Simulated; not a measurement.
**BNH3 (quartet): correlated methods under varied settings at distance B1–H4 along a hydrogen transfer = 1.535 Å**

What do other methods, bases and active spaces give for BNH3 (quartet) at this geometry, and how long do they take?

Method: the settings change from run to run; program: unnamed code, Gaussian basis.

### 1 The geometry

The geometry derives from fragments relaxed apart (PBE0/def2-TZVP) and kept rigid, so it is no stationary point. A hydrogen atom is moved between rigid fragments.

5 atoms, charge 0, spin multiplicity 4.

Atoms are counted from 1 here; the program's logs count them from 0.

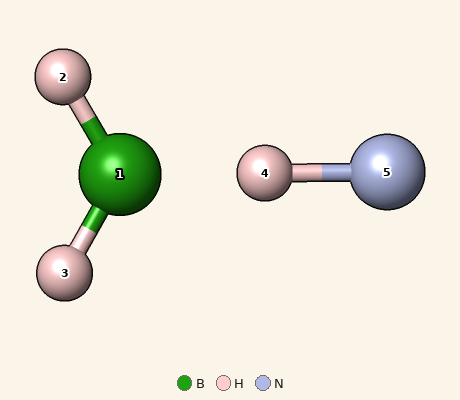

The geometry (boron green, hydrogen pink, nitrogen light blue); atoms are numbered from 1 in the order of the file.

### 2 HF/cc-pVDZ

Input file in.yaml:

```yaml
crystal:
  periodic: [false, false, false]
  atoms:
    - {symbol: B, position_ang: [-1.437106, 0.000000, 0.000000]}
    - {symbol: H, position_ang: [-2.033839, 1.033571, 0.000000]}
    - {symbol: H, position_ang: [-2.033839, -1.033571, 0.000000]}
    - {symbol: H, position_ang: [0.097894, 0.000000, 0.000000]}
    - {symbol: N, position_ang: [1.394894, 0.000000, 0.000000]}
basis:
  gaussian: {orbitals: cc-pVDZ}
magnetization: {spin_polarized: false, initial_magnetization: 3}
hamiltonian: {xc: hf}
output: {orbitals: {seedname: orbitals}}
```

Launch:

```sh
$ dft run in.yaml --threads 1 --pin off --events-out ev --progress --plain --max-ram 2393MiB
```

The log of the run:

```text
Functional definition: HF
  name "HF"
  cite "Fock, Z. Phys. 61, 126 (1930) doi:10.1007/BF01340294"
  parent pbe
  exchange = exact_x
  correlation = 0
397 factors; integrals over basis functions are off by at most 1.2e-3 eV
mean field evaluation 1: about -2194.6061 eV, gradient 1.1e1 eV
mean field evaluation 2: about -2194.6061 eV, gradient 1.1e1 eV
mean field evaluation 4: about -2195.6676 eV, gradient 2.2e0 eV
mean field evaluation 8: about -2195.7842 eV, gradient 2.0e-1 eV
mean field evaluation 16: about -2192.3482 eV, gradient 1.5e1 eV
mean field -2195.78500825 eV, -80.6936106967 hartree, gradient 1.1e-5 eV, S^2 3.750000; 0 other end points of the search recorded, 0 dependent functions left out
reference -2195.78500825 eV, -80.6936106967 hartree; 9, 6 occupied and 34, 37 virtual orbitals, 397 factors
Total energy: -2195.78500825 eV, -80.6936106967 hartree
```

It took 0.18 s on 1 thread of Arm Neoverse V1, shared host.

### 3 CASSCF(5,5)/cc-pVDZ

Edit in.yaml of step 2 so:

```diff
@@ -9,5 +9,4 @@
 basis:
-  gaussian: {orbitals: cc-pVDZ}
+  gaussian: {orbitals: cc-pVDZ, fitting: {mean_field: def2-universal-jkfit}}
 magnetization: {spin_polarized: false, initial_magnetization: 3}
-hamiltonian: {xc: hf}
-output: {orbitals: {seedname: orbitals}}
+correlation: {active_space: {window: {electrons: 5, orbitals: 5}}}
```

Launched as before.

The log of the run:

```text
Functional definition: HF
  name "HF"
  cite "Fock, Z. Phys. 61, 126 (1930) doi:10.1007/BF01340294"
  parent pbe
  exchange = exact_x
  correlation = 0
206 factors; integrals over basis functions are off by at most 2.7e-1 eV
mean field evaluation 1: about -2194.6059 eV, gradient 1.1e1 eV
mean field evaluation 2: about -2195.5668 eV, gradient 4.0e0 eV
mean field evaluation 4: about -2195.7281 eV, gradient 9.5e-1 eV
mean field evaluation 8: about -2195.7849 eV, gradient 2.0e-3 eV
mean field evaluation 16: about -2193.4787 eV, gradient 1.3e0 eV
mean field -2195.78487733 eV, -80.6936058855 hartree, gradient 1.6e-6 eV, S^2 3.750000; 3 other end points of the search recorded, 0 dependent functions left out
reference -2195.78487733 eV, -80.6936058855 hartree; 9, 6 occupied and 34, 37 virtual orbitals, 206 factors
state -2196.63674524 eV, -80.7249114536 hartree
Total energy: -2196.63674524 eV, -80.7249114536 hartree
```

It took 0.39 s on 1 thread of Arm Neoverse V1, shared host.

From the report: 25 determinants; active occupations 1.96, 1.00, 1.00, 1.00, 0.04.

### 4 CCSDT(Q)/B on UHF/STO-3G

Edit in.yaml of step 3 so:

```diff
@@ -9,4 +9,5 @@
 basis:
-  gaussian: {orbitals: cc-pVDZ, fitting: {mean_field: def2-universal-jkfit}}
-magnetization: {spin_polarized: false, initial_magnetization: 3}
-correlation: {active_space: {window: {electrons: 5, orbitals: 5}}}
+  gaussian: {orbitals: STO-3G}
+magnetization: {spin_polarized: true, initial_magnetization: 3}
+hamiltonian: {pseudopotentials: {relativity: none}}
+correlation: {method: ccsdt_q_b, electrons: outside_noble_gas}
```

Same command.

The log of the run (excerpt; [...] marks lines left out):

```text
Functional definition: HF
  name "HF"
  cite "Fock, Z. Phys. 61, 126 (1930) doi:10.1007/BF01340294"
  parent pbe
[...]
197 factors; integrals over basis functions are off by at most 3.0e-8 eV
[...]
mean field -2168.57112362 eV, -79.6935188829 hartree, gradient 1.2e-6 eV, S^2 3.806350; 1 other end points of the search recorded, 0 dependent functions left out
determinant -2168.57112362 eV, -79.6935188829 hartree, with singles and doubles -2170.35939995 eV, -79.7592368258 hartree
determinant -2165.49008641 eV, -79.5802928535 hartree, with singles and doubles -2167.70817136 eV, -79.6618059722 hartree
2 core orbitals not correlated: weight in the atoms' cores, before any rotation towards them, 1.000 or more for the frozen orbitals, at most 0.000 for the correlated occupied ones
reference -2168.57112362 eV, -79.6935188829 hartree; 7, 4 occupied and 4, 7 virtual orbitals, 197 factors
second order -1.12547547 eV of doubles, -0.00000000 eV of singles
cycle   1  -1.49816844 eV  change   -3.7e-1 eV  update   5.4e-2
[...]
cycle  18  -1.80787266 eV  change   -1.7e-8 eV  update   1.1e-6
perturbative correction -0.00040940 eV, -0.0000150452 hartree
Total energy: -2170.37940568 eV, -79.7599720229 hartree
```

Run time: 2.7 s. Hardware: 1 thread of Arm Neoverse V1, shared host.

From the report: ⟨S²⟩ of the determinant 3.806 (pure quartet: 3.75); correlation -1.8083 eV; T1 0.011; largest double amplitude 0.10.

### 5 BCCD(T) on UHF/def2-SVP

Edit in.yaml of step 4 so:

```diff
@@ -9,5 +9,4 @@
 basis:
-  gaussian: {orbitals: STO-3G}
+  gaussian: {orbitals: def2-SVP}
 magnetization: {spin_polarized: true, initial_magnetization: 3}
-hamiltonian: {pseudopotentials: {relativity: none}}
-correlation: {method: ccsdt_q_b, electrons: outside_noble_gas}
+correlation: {method: bccd_t, electrons: all}
```

Launched as before.

The log of the run (excerpt; [...] marks lines left out):

```text
Functional definition: HF
  name "HF"
  cite "Fock, Z. Phys. 61, 126 (1930) doi:10.1007/BF01340294"
  parent pbe
[...]
446 factors; integrals over basis functions are off by at most 1.4e-3 eV
[...]
mean field -2194.15575926 eV, -80.6337369007 hartree, gradient 1.5e-6 eV, S^2 3.803017; 1 other end points of the search recorded, 0 dependent functions left out
determinant -2194.15575926 eV, -80.6337369007 hartree, with singles and doubles -2200.16741150 eV, -80.8546610455 hartree
determinant -2191.73895646 eV, -80.5449210360 hartree, with singles and doubles -2198.06940733 eV, -80.7775608142 hartree
reference -2194.15575926 eV, -80.6337369007 hartree; 9, 6 occupied and 34, 37 virtual orbitals, 446 factors
second order -4.91052374 eV of doubles, -0.00000000 eV of singles
cycle   1  -6.00609203 eV  change    5.6e-3 eV  update   4.2e-3
[...]
cycle   8  -6.00542151 eV  change    6.4e-6 eV  update   8.5e-6
perturbative correction -0.11978592 eV, -0.0044020515 hartree
Total energy: -2200.28096670 eV, -80.8588341221 hartree
```

Wall time 2.4 s (1 thread of Arm Neoverse V1, shared host).

From the report: ⟨S²⟩ of the determinant 3.803 (pure quartet: 3.75); correlation -6.1252 eV; largest double amplitude 0.06.

### 6 The runs in one table

Where basis and cores are those of an earlier UCCSDT(Q)/cc-pVDZ run (-2202.3445 eV), and the state is the same kind, the miss against it is given.

| level | correlated | functions | energy (eV) | from UCCSDT(Q) (meV) | time |
| --- | --- | --- | --- | --- | --- |
| HF/cc-pVDZ |  | 43 | -2195.7850 | 6559.5 | 0.18 s |
| CASSCF(5,5)/cc-pVDZ |  | 43 | -2196.6367 | 5707.8 | 0.39 s |
| CCSDT(Q)/B on UHF/STO-3G | outside noble gas | 13 | -2170.3794 |  | 2.7 s |
| BCCD(T) on UHF/def2-SVP | all | 43 | -2200.2810 |  | 2.4 s |

### 7 Results

```
quantity                            value
    runs                                4
quickest               HF/cc-pVDZ, 0.18 s
 slowest  CCSDT(Q)/B on UHF/STO-3G, 2.7 s
```

**Reading.** Total energies in different bases, with other cores or another treatment of relativity can't be set against each other. CCSDT(Q)/B on UHF/STO-3G took 15 times as long as HF/cc-pVDZ; the jobs differ in more than the method. Hartree-Fock, CASSCF and CASCI lack dynamic correlation by design, so their misses are mostly that.
